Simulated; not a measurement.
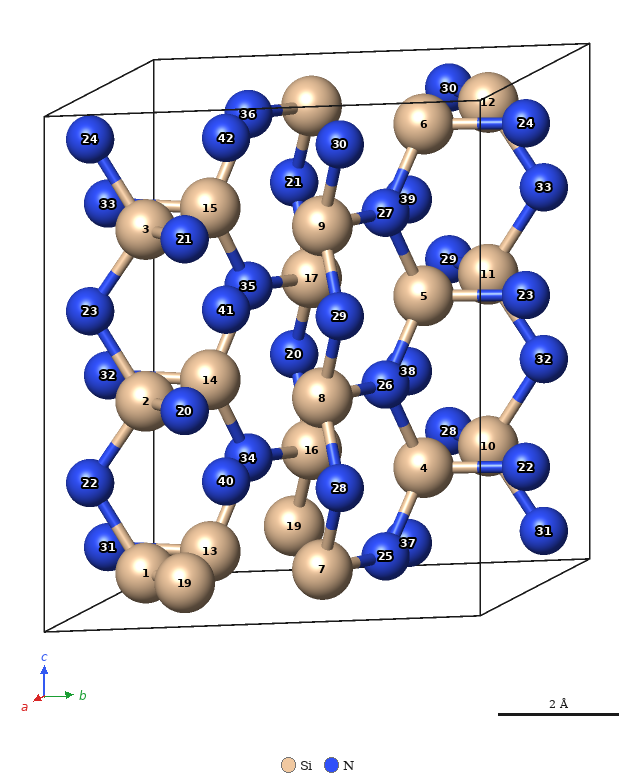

*The input geometry (ball-and-stick view of the cell of the calculation, seen slightly off an axis; atoms are numbered from 1 in the order of the input).*

## Si$_{19}$N$_{23}$ (charge −1): field-gradient calculation (part 1 of 2)

- system: Si$_{19}$N$_{23}$ (defect cell, 42 atoms in the cell, total charge −1)
- method: DFT, PBE, plane waves, PAW, no spin polarisation

The structure derives from an entry of the Crystallography Open Database. Figures and captions count atoms from 1; the log counts them from 0 in places.

What the program printed
```
Engine: dft, x86_64-unknown-linux-gnu
Pseudopotentials: kind: paw
Pseudopotential: Si, paw, valence charge 4, recommended cutoff 420 eV (normal), Si.paw
Pseudopotential: N, paw, valence charge 5, recommended cutoff 420 eV (normal), N.paw
Functional definition: PBE
  parameter kappa = 0.804
  parameter beta = 0.06672455060314922
  exchange = pbe_x(kappa = kappa, mu = beta*pi^2/3)
  correlation = pbe_c(beta = beta)
Crystal: 42 atoms, lattice volume = 434.960 Å³
Basis set: ecut = 420 eV, 8501 PW (Γ), exchange–correlation on 108×108×120 points (8 copies of the dense FFT grid, shifted against one another)
Bands: 138, of which v1, the nominal top of the filled ones, is band 96 counted from 1 (95 counted from 0)
Symmetry: 1 space group operations
Space group: P1 (ITA 1), of the structure as read, at distance tolerance 7.6e-5 Å
k-points: 8
Non-local potential: Si, projectors of the file, l = 0: 2, l = 1: 2, l = 2: 2
Non-local potential: N, projectors of the file, l = 0: 2, l = 1: 2, l = 2: 1
PAW form: soft (Blöchl's): semilocal exchange-correlation on the pseudo side does not see the compensation charge
PAW one-centre angular grid: Si, 110 points (default); XC on 64 Gauss nodes
PAW one-centre angular grid: N, 110 points (default); XC on 64 Gauss nodes
Initial density: superposition of atomic densities (neutral atoms scaled as one to the charged cell's electrons: chi_scale 0, normalization atom), corrected by the library's trained network
Initial wavefunctions: pseudopotential atomic-orbital guess
Functional: x = pbe(κ = 0.804, μ = 0.2195149727645171), c = pbe(β = 0.06672455060314922)
SCF iter   1: F=—  HF=-20900.930661 eV  |F-HF|=—  |Δ(HF+E_count)|=         —  Δρ=1.04e-2  dr2=8.74e-1  ethr=1.77e-3  ⟨swp⟩=7.4  Hψ=5574  notcnv=0  defer=3
preconditioner: auto → Resta (q_TF=auto, 2.381 Å⁻¹)  ε∞=4.7  [insulator: Δε(μ)=0.341 eV  Ē_g=12.788 eV  σ=0.200 eV  W_gap=1.00  n_scr=96 (ndim 8)  ℏωp=24.7 eV  f_vac=0.033  D(μ)=0.67/eV (n_scr^D=0)  ε∞_Penn≈4.7]
SCF iter   2: F=—  HF=-20900.773662 eV  |F-HF|=—  |Δ(HF+E_count)|=   1.57e-1  S|Δr|=    0.00e0  Δρ=5.12e-3  dr2=1.28e-1  ethr=4.55e-4  ⟨swp⟩=2.0  Hψ=1333  notcnv=0  defer=5
preconditioner: auto → LDOS  [insulator: Δε(μ)=0.169 eV  Ē_g=12.816 eV  σ=0.200 eV  W_gap=0.65  n_scr=96 (ndim 8)  ℏωp=24.7 eV  f_vac=0.033  D(μ)=2.50/eV (n_scr^D=8)  ε∞_Penn≈4.7  β→1.0]
SCF iter   3: F=—  HF=-20900.760866 eV  |F-HF|=—  |Δ(HF+E_count)|=   1.28e-2  S|Δr|=    0.00e0  Δρ=2.96e-3  dr2=5.75e-2  ethr=6.64e-5  ⟨swp⟩=2.0  Hψ=1472  notcnv=0  defer=5
SCF iter   4: F=—  HF=-20900.755216 eV  |F-HF|=—  |Δ(HF+E_count)|=   5.65e-3  S|Δr|=    0.00e0  Δρ=1.82e-3  dr2=1.97e-2  ethr=2.99e-5  ⟨swp⟩=2.0  Hψ=1471  notcnv=0  defer=5
SCF iter   5: F=—  HF=-20900.751789 eV  |F-HF|=—  |Δ(HF+E_count)|=   3.43e-3  S|Δr|=    0.00e0  Δρ=4.54e-4  dr2=1.26e-3  ethr=1.02e-5  ⟨swp⟩=2.0  Hψ=1436  notcnv=0  defer=5
SCF iter   6: F=—  HF=-20900.751690 eV  |F-HF|=—  |Δ(HF+E_count)|=   9.92e-5  S|Δr|=    0.00e0  Δρ=2.26e-4  dr2=2.67e-4  ethr=6.55e-7  ⟨swp⟩=2.0  Hψ=1312  notcnv=0  defer=5
SCF iter   7: F=—  HF=-20900.751667 eV  |F-HF|=—  |Δ(HF+E_count)|=   2.26e-5  S|Δr|=    0.00e0  Δρ=1.06e-4  dr2=7.17e-5  ethr=1.39e-7  ⟨swp⟩=2.0  Hψ=1517  notcnv=0  defer=5
SCF iter   8: F=—  HF=-20900.751349 eV  |F-HF|=—  |Δ(HF+E_count)|=   3.19e-4  S|Δr|=    0.00e0  Δρ=5.05e-5  dr2=1.32e-5  ethr=3.74e-8  ⟨swp⟩=2.0  Hψ=1497  notcnv=0  defer=7
SCF iter   9: F=—  HF=-20900.751349 eV  |F-HF|=—  |Δ(HF+E_count)|=   4.10e-8  S|Δr|=    0.00e0  Δρ=1.75e-5  dr2=1.14e-6  ethr=6.85e-9  ⟨swp⟩=2.0  Hψ=1441  notcnv=0  defer=7
SCF iter  10: F=—  HF=-20900.751349 eV  |F-HF|=—  |Δ(HF+E_count)|=   1.33e-7  S|Δr|=    0.00e0  Δρ=7.05e-6  dr2=1.62e-7  ethr=5.92e-10  ⟨swp⟩=2.0  Hψ=1494  notcnv=0  defer=7
SCF iter  11: F=-20900.751349 eV  HF=-20900.751349 eV  |F-HF|=4.23e-9  |Δ(HF+E_count)|=   3.40e-8  S|Δr|=    0.00e0  Δρ=2.94e-6  dr2=2.86e-8  ethr=5.21e-11  ⟨swp⟩=17.0  Hψ=6346  notcnv=0
SCF 1 converged in 11 iterations: F = -20900.751349 eV  dr2 = 2.86e-8
  greatest PAW one-centre occupation: 0.829 electrons in one spin orbital (limit 2), on the Si atom at site 18 (counted from 0), in its partial waves of l = 0
```

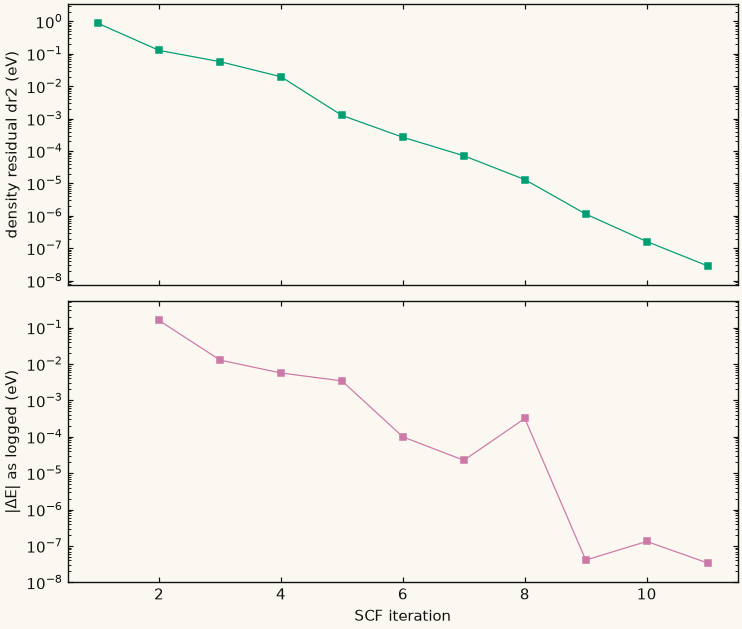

*Convergence of the self-consistent field: density residual dr2 and size of the energy change against the SCF iteration.*

The residual falls at every step.

```
SCF converged after 11 iterations
Stability not checked: this state was not tested for a lower state beside it, because cold or Methfessel-Paxton smearing, or corrected tetrahedra, fill the levels in a way that the test cannot read (fill_not_monotonic; see scf.lower_state_search)
Free energy (F): -20900.751349 eV
Harris-Foulkes:  -20900.751349 eV  (|F-HF|=4.23e-9)
Internal energy: -20900.750472 eV  (E = F + TS)
E sigma→0 (E₀):  -20900.751130 eV
Entropy (-TS):   -0.000877 eV (-0.021 meV/atom)
Fermi energy:    10.269206 eV
Step filling:    the computed levels leave a gap of 0.1126 eV = 0.6 smearing widths at the electron count; against every level under it full and every level over it empty, smearing changes F+E_penalty+E_count by +3.201 meV and its σ→0 estimate by +3.420 meV
--- Per-component energies (eV) ---
  E_band       = 353.304497
  E_kinetic    = 3948.633955
  E_local      = -5868.245761  (includes V_loc(G=0)·N_el)
  E_nonlocal   = 1533.429709
  E_hartree    = 1975.473953
  E_xc         = -2482.381175
  E_vxc        = -2714.720648  (∫ρ·V_xc dr)
  E_paw        = -12679.297688  (= ΣΔE_a)
  E_vpaw       = -496.745069  (= ΣTr[D̂ρ^β])
  E_aug_tail   = 0.002330  (compensation charges beyond the density's cutoff)
  E_ewald      = -7328.365794
  E_smearing   = -0.000877  (= −TS)
  E_closure    = -0.000000  (closes the sum)
  E_deformation_potential = -16.787411  (in the stress; not in F)
  Σ components = -20900.751349   (vs F -20900.751349, Δ=0.00e0)
--- Forces (eV/Å), atoms counted from 1 ---
  atom   1  Si   -15.13834189    -9.21595202     0.90157224
  atom   2  Si    -1.11920509     1.62333128     1.24224410
  atom   3  Si    -1.10832094     1.65889060     1.63194642
  atom   4  Si    -2.04414091    -0.17179514     1.47332832
  atom   5  Si    -2.08080442    -0.39012035     1.40408234
  atom   6  Si    -2.05390281    -0.14874936     1.42173692
  atom   7  Si    -0.11974681    -2.37279923     1.46340082
  atom   8  Si    -0.49983110    -2.12580316     1.26512772
  atom   9  Si    -0.48675661    -2.14710296     1.58812142
  atom  10  Si     1.45711860    -1.49789024     1.50106212
  atom  11  Si     1.49796204    -1.51295987     1.41662132
  atom  12  Si     1.46415684    -1.42710385     1.40052366
  atom  13  Si     1.82216705     0.61209133     1.44281519
  atom  14  Si     2.06934353     0.73299128     1.18749372
  atom  15  Si     2.04610432     0.73814001     1.65822769
  atom  16  Si     9.45509485     6.79461578    18.39095042
  atom  17  Si     0.02817051     1.53285707     1.38242182
  atom  18  Si     7.09489161     5.39171398   -12.29835410
  atom  19  Si    -3.48182464     0.55089663    -3.82084753
  atom  20  N     -1.42808789    -1.77513861     0.21133793
  atom  21  N     -1.34379320    -1.65771935    -2.35898970
  atom  22  N     -0.06443716    -2.92598201    -0.23415295
  atom  23  N      0.56550917    -2.29359476    -1.01816299
  atom  24  N      0.07944168    -2.84609316    -1.75931129
  atom  25  N      2.17063781    -0.61885693    -1.03487717
  atom  26  N      2.23791010    -0.55747038    -0.95788035
  atom  27  N      2.22652314    -0.55813412    -1.09356721
  atom  28  N      1.36127906     1.98172491    -0.80199482
  atom  29  N      1.53610115     1.69892707    -1.03022583
  atom  30  N      1.41924385     1.99691796    -1.26401675
  atom  31  N     -0.62604396     2.04335215    -1.03404003
  atom  32  N     -0.67973496     2.11299300    -0.95946660
  atom  33  N     -0.66999598     2.10388320    -1.08540859
  atom  34  N     -1.29367295     0.51867257    -0.50777173
  atom  35  N     -2.08656375     0.52722677    -1.02990428
  atom  36  N     -1.26968705     0.47018348    -1.53890489
  atom  37  N      0.29069929     0.97061803    -1.38133664
  atom  38  N      0.02360618     0.06141492    -0.98924477
  atom  39  N     -0.03700213     0.01638436    -1.29331072
  atom  40  N     -0.65717028     0.06077017    -0.21952105
  atom  41  N      0.02241787    -0.00306707    -1.20133970
  atom  42  N     -0.57929684     0.04775688    -2.07038657
  max |Σ_I F_I| component: 2.09e-5 eV/Å
--- Stress (GPa, compression-positive) ---
       25.822551       9.123006       1.045150
        9.123000      18.039679       0.647151
        1.045149       0.647150      -8.984993
  P = ⅓ Tr σ = 11.6257 GPa (116.257 kbar)
--- PAW observables at the nuclei: V_zz in 10²¹ V/m², potentials from the cell's mean, atoms counted from 1 ---
  atom   1  Si V_zz =    -9.710810   η = 0.6175   by run symmetry: allowed
            electrostatic potential = -1361.852774 V   contact ρ = 12811.420737 e/Å³
  atom   2  Si V_zz =    +5.660427   η = 0.4564   by run symmetry: allowed
            electrostatic potential = -1359.614588 V   contact ρ = 12805.116273 e/Å³
  atom   3  Si V_zz =    +5.653468   η = 0.4198   by run symmetry: allowed
            electrostatic potential = -1359.615917 V   contact ρ = 12805.130509 e/Å³
  atom   4  Si V_zz =    +5.529982   η = 0.4724   by run symmetry: allowed
            electrostatic potential = -1359.529270 V   contact ρ = 12805.195567 e/Å³
  atom   5  Si V_zz =    +5.555702   η = 0.4490   by run symmetry: allowed
            electrostatic potential = -1359.454107 V   contact ρ = 12805.152546 e/Å³
  atom   6  Si V_zz =    +5.410604   η = 0.4456   by run symmetry: allowed
            electrostatic potential = -1359.564006 V   contact ρ = 12805.258523 e/Å³
  atom   7  Si V_zz =    +5.642680   η = 0.4324   by run symmetry: allowed
            electrostatic potential = -1359.459711 V   contact ρ = 12805.002623 e/Å³
  atom   8  Si V_zz =    +5.504222   η = 0.4472   by run symmetry: allowed
            electrostatic potential = -1359.454762 V   contact ρ = 12805.047478 e/Å³
  atom   9  Si V_zz =    +5.480801   η = 0.4459   by run symmetry: allowed
            electrostatic potential = -1359.448000 V   contact ρ = 12805.056764 e/Å³
  atom  10  Si V_zz =    +5.647200   η = 0.4446   by run symmetry: allowed
            electrostatic potential = -1359.418805 V   contact ρ = 12805.116794 e/Å³
  atom  11  Si V_zz =    +5.593384   η = 0.4433   by run symmetry: allowed
            electrostatic potential = -1359.414538 V   contact ρ = 12805.104574 e/Å³
  atom  12  Si V_zz =    +5.682749   η = 0.4304   by run symmetry: allowed
            electrostatic potential = -1359.415332 V   contact ρ = 12805.115371 e/Å³
  atom  13  Si V_zz =    +5.554777   η = 0.4427   by run symmetry: allowed
            electrostatic potential = -1359.529354 V   contact ρ = 12805.191776 e/Å³
  atom  14  Si V_zz =    +5.283128   η = 0.5366   by run symmetry: allowed
            electrostatic potential = -1359.635220 V   contact ρ = 12805.313021 e/Å³
  atom  15  Si V_zz =    +5.295044   η = 0.3931   by run symmetry: allowed
            electrostatic potential = -1359.625827 V   contact ρ = 12805.263032 e/Å³
  atom  16  Si V_zz =   -11.429701   η = 0.6290   by run symmetry: allowed
            electrostatic potential = -1361.993885 V   contact ρ = 12812.208462 e/Å³
  atom  17  Si V_zz =    +5.808684   η = 0.4076   by run symmetry: allowed
            electrostatic potential = -1359.738746 V   contact ρ = 12805.432108 e/Å³
  atom  18  Si V_zz =   -10.207757   η = 0.9296   by run symmetry: allowed
            electrostatic potential = -1361.789806 V   contact ρ = 12810.204845 e/Å³
  atom  19  Si V_zz =    +9.205412   η = 0.2931   by run symmetry: allowed
            electrostatic potential = -1367.682524 V   contact ρ = 12814.626363 e/Å³
  atom  20  N  V_zz =    -4.141450   η = 0.2148   by run symmetry: allowed   C_q = -2.0469 MHz
            electrostatic potential = -516.918300 V   contact ρ = 1412.798778 e/Å³
  atom  21  N  V_zz =    -4.133575   η = 0.0762   by run symmetry: allowed   C_q = -2.0430 MHz
            electrostatic potential = -516.931913 V   contact ρ = 1412.874695 e/Å³
  atom  22  N  V_zz =    -4.212466   η = 0.3706   by run symmetry: allowed   C_q = -2.0820 MHz
            electrostatic potential = -516.756914 V   contact ρ = 1413.061953 e/Å³
  atom  23  N  V_zz =    -4.652040   η = 0.3310   by run symmetry: allowed   C_q = -2.2992 MHz
            electrostatic potential = -516.553975 V   contact ρ = 1412.615808 e/Å³
  atom  24  N  V_zz =    -4.151801   η = 0.3158   by run symmetry: allowed   C_q = -2.0520 MHz
            electrostatic potential = -516.738329 V   contact ρ = 1413.016711 e/Å³
  atom  25  N  V_zz =    -4.707771   η = 0.3419   by run symmetry: allowed   C_q = -2.3268 MHz
            electrostatic potential = -516.489605 V   contact ρ = 1412.631471 e/Å³
  atom  26  N  V_zz =    -4.657983   η = 0.3727   by run symmetry: allowed   C_q = -2.3021 MHz
            electrostatic potential = -516.488310 V   contact ρ = 1412.628934 e/Å³
  atom  27  N  V_zz =    -4.667488   η = 0.3756   by run symmetry: allowed   C_q = -2.3068 MHz
            electrostatic potential = -516.479239 V   contact ρ = 1412.621753 e/Å³
  atom  28  N  V_zz =    -4.787045   η = 0.3220   by run symmetry: allowed   C_q = -2.3659 MHz
            electrostatic potential = -516.544872 V   contact ρ = 1412.674579 e/Å³
  atom  29  N  V_zz =    -4.729962   η = 0.3375   by run symmetry: allowed   C_q = -2.3377 MHz
            electrostatic potential = -516.464034 V   contact ρ = 1412.615657 e/Å³
  atom  30  N  V_zz =    -4.799381   η = 0.3168   by run symmetry: allowed   C_q = -2.3720 MHz
            electrostatic potential = -516.525518 V   contact ρ = 1412.651497 e/Å³
  atom  31  N  V_zz =    -4.728862   η = 0.3451   by run symmetry: allowed   C_q = -2.3372 MHz
            electrostatic potential = -516.470623 V   contact ρ = 1412.626204 e/Å³
  atom  32  N  V_zz =    -4.711532   η = 0.3753   by run symmetry: allowed   C_q = -2.3286 MHz
            electrostatic potential = -516.484363 V   contact ρ = 1412.618206 e/Å³
  atom  33  N  V_zz =    -4.716399   η = 0.3783   by run symmetry: allowed   C_q = -2.3310 MHz
            electrostatic potential = -516.477373 V   contact ρ = 1412.611904 e/Å³
  atom  34  N  V_zz =    -4.410862   η = 0.4774   by run symmetry: allowed   C_q = -2.1800 MHz
            electrostatic potential = -516.732245 V   contact ρ = 1412.956745 e/Å³
  atom  35  N  V_zz =    -4.666966   η = 0.3433   by run symmetry: allowed   C_q = -2.3066 MHz
            electrostatic potential = -516.539696 V   contact ρ = 1412.601245 e/Å³
  atom  36  N  V_zz =    -4.498924   η = 0.4757   by run symmetry: allowed   C_q = -2.2235 MHz
            electrostatic potential = -516.720467 V   contact ρ = 1412.890395 e/Å³
  atom  37  N  V_zz =    +3.954084   η = 0.1684   by run symmetry: allowed   C_q = +1.9543 MHz
            electrostatic potential = -516.653485 V   contact ρ = 1418.694707 e/Å³
  atom  38  N  V_zz =    +4.533488   η = 0.1171   by run symmetry: allowed   C_q = +2.2406 MHz
            electrostatic potential = -516.551673 V   contact ρ = 1417.479213 e/Å³
  atom  39  N  V_zz =    +4.558866   η = 0.1027   by run symmetry: allowed   C_q = +2.2532 MHz
            electrostatic potential = -516.528891 V   contact ρ = 1417.504865 e/Å³
  atom  40  N  V_zz =    +4.594213   η = 0.2394   by run symmetry: allowed   C_q = +2.2706 MHz
            electrostatic potential = -516.671643 V   contact ρ = 1417.599632 e/Å³
  atom  41  N  V_zz =    +4.535355   η = 0.1126   by run symmetry: allowed   C_q = +2.2415 MHz
```

The run behind this (42 atoms in its input) took 79 s (wall time) on one thread of Intel Xeon Platinum 8259CL (Skylake/Cascade Lake), with a peak memory of 1.1 GiB. Command: `dft run input.yaml --threads 1 --pin off --max-ram 3072MiB --backend cpu --events-out ev --progress --plain --runs-dir out`. The host was shared, and the program was a development build.
